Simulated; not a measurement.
# ZnNi3Sb2: a trial structure relaxed

Aim: relax ZnNi3Sb2 from this start, structure listed in a database for this formula (P-3m1, No. 164), and see where it ends.

Program: an electronic-structure code. Level of theory: DFT PBEsol, scalar-relativistic, plane waves, PAW. These are calculated values, not measurements.

## Step 1: The structure to begin with

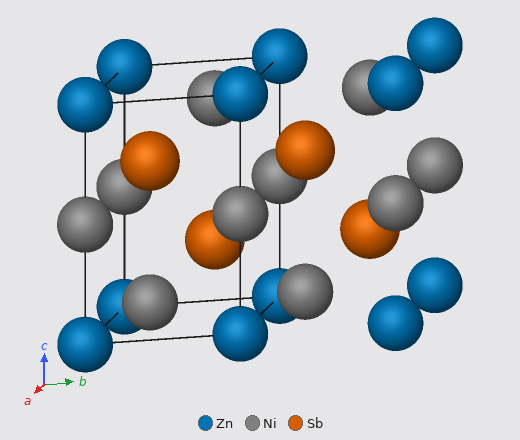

Start, viewed slightly off an axis; zinc blue, nickel grey, antimony orange. 1×2×1 cells are drawn. Atoms on the faces are drawn again on the opposite ones.

Coordinates:

```cif
data_structure
_symmetry_space_group_name_H-M 'P-3m1'
_symmetry_Int_Tables_number 164
_cell_length_a 4.1489
_cell_length_b 4.1489
_cell_length_c 6.3554
_cell_angle_alpha 90.000
_cell_angle_beta 90.000
_cell_angle_gamma 120.000
_cell_volume 94.74
loop_
_atom_site_label
_atom_site_type_symbol
_atom_site_symmetry_multiplicity
_atom_site_Wyckoff_symbol
_atom_site_fract_x
_atom_site_fract_y
_atom_site_fract_z
_atom_site_occupancy
Zn1 Zn 1 a 0.00000 0.00000 0.00000 1
Ni1 Ni 1 b 0.00000 0.00000 0.50000 1
Ni2 Ni 2 d 0.33333 0.66667 0.89170 1
Sb1 Sb 2 d 0.33333 0.66667 0.30210 1
```

## Step 2: Quick check of gap, pressure and forces

input.yaml

```yaml
crystal:
  lattice:
    - [4.1488584982, 0.0, 0.0]
    - [-2.0744292491, 3.5930168562, 0.0]
    - [0.0, 0.0, 6.35544]
  atoms:
    - { symbol: Zn, position: [0.0, 0.0, 0.0] }
    - { symbol: Ni, position: [0.0, 0.0, 0.5], spin: 2.0 }
    - { symbol: Ni, position: [0.33333333, 0.66666667, 0.891696], spin: 2.0 }
    - { symbol: Ni, position: [0.66666667, 0.33333333, 0.108304], spin: 2.0 }
    - { symbol: Sb, position: [0.33333333, 0.66666667, 0.302097] }
    - { symbol: Sb, position: [0.66666667, 0.33333333, 0.697903] }
basis:
  ecutwfc: 420
kpoints:
  mp_grid: { grid: [6, 6, 4] }
hamiltonian:
  xc: pbesol
scf:
  occupations: { method: gaussian, width: 0.1 }
  lower_state_search: "off"
output:
  forces: true
  stress: true
  eigenvalues: true
  populations: true
magnetization:
  spin_polarized: true
```

Command:

```sh
> dft run input.yaml --threads 1 --pin off --max-ram 2560MiB --backend cpu --events-out ev --progress --plain --runs-dir out
```

What it wrote (excerpt; [...] marks lines left out):

```text
Warning: RAYON_NUM_THREADS=1 ignored (pool sized by the plan → 1); use --threads N
[...]
Pseudopotentials: kind: paw
Pseudopotential: Zn, paw, valence charge 12, recommended cutoff 420 eV (normal), Zn.paw
Pseudopotential: Ni, paw, valence charge 18, recommended cutoff 420 eV (normal), Ni.paw
Pseudopotential: Sb, paw, valence charge 15, recommended cutoff 420 eV (normal), Sb.paw
Functional definition: PBEsol
[...]
Crystal: 6 atoms, lattice volume = 94.740 Å³
Basis set: ecut = 420 eV, 1827 PW (Γ), exchange–correlation on 60×60×90 points (8 copies of the dense FFT grid, shifted against one another)
Bands: 62, of which v1, the nominal top of the filled ones, is band 48 counted from 1 (47 counted from 0)
Symmetry: 12 space group operations
Space group: P-3m1 (ITA 164), of the structure as read, at distance tolerance 4.6e-5 Å
[...]
WARN: the starting moments were not kept: the SCF closed with an absolute magnetisation of 1.0e-5 μB, where they sum to 6 μB in size (3 sites). That is at most 0.1 of that sum. Measured as dr2_m measures the in/out step, that magnetisation stands 7.7e-11 eV from none, at or under the [...]
--- Forces (eV/Å), atoms counted from 1 ---
  atom   1  Zn     0.00000000     0.00000000     0.00000000
  atom   2  Ni     0.00000000     0.00000000     0.00000000
  atom   3  Ni     0.00000000     0.00000000     0.15833637
  atom   4  Ni    -0.00000000    -0.00000000    -0.15833637
  atom   5  Sb    -0.00000000     0.00000000    -0.17125066
  atom   6  Sb     0.00000000    -0.00000000     0.17125066
[...]
--- Stress (GPa, compression-positive) ---
       -5.598418      -0.000000       0.000000
        0.000000      -5.598418       0.000000
        0.000000      -0.000000      -4.592623
  P = ⅓ Tr σ = -5.2632 GPa (-52.632 kbar)
--- Band table (eV; the first three rows and the last of 48) ---
[...]
--- Löwdin populations: 6 sites ---
  site symbol       q [e]    m [muB]
     0     Zn     11.0124    -0.0000
     1     Ni     17.6780     0.0000
     2     Ni     17.8091    -0.0000
     3     Ni     17.8091    -0.0000
     4     Sb     15.3405    -0.0000
     5     Sb     15.3405    -0.0000
  spilling = 0.010525 (of n_electrons = 96.000000)
```

Wall time 38 s (1 thread of Arm Neoverse V1, shared host); peak memory 0.53 GiB.

Per atom:

```
atom  Löwdin electrons
 Zn1             11.01
 Ni2             17.68
 Ni3             17.81
 Ni4             17.81
 Sb5             15.34
 Sb6             15.34
```

The Löwdin counts miss 1.01 of the 96 electrons, which the atomic orbitals do not span, so they are no charges.

Read-out: pressure -5.3 GPa, largest force 0.17 eV/Å, gap on this mesh none (metal). Stress or forces are large, so a loose relaxation on a coarse mesh comes first.

[end of part 1 of 4]
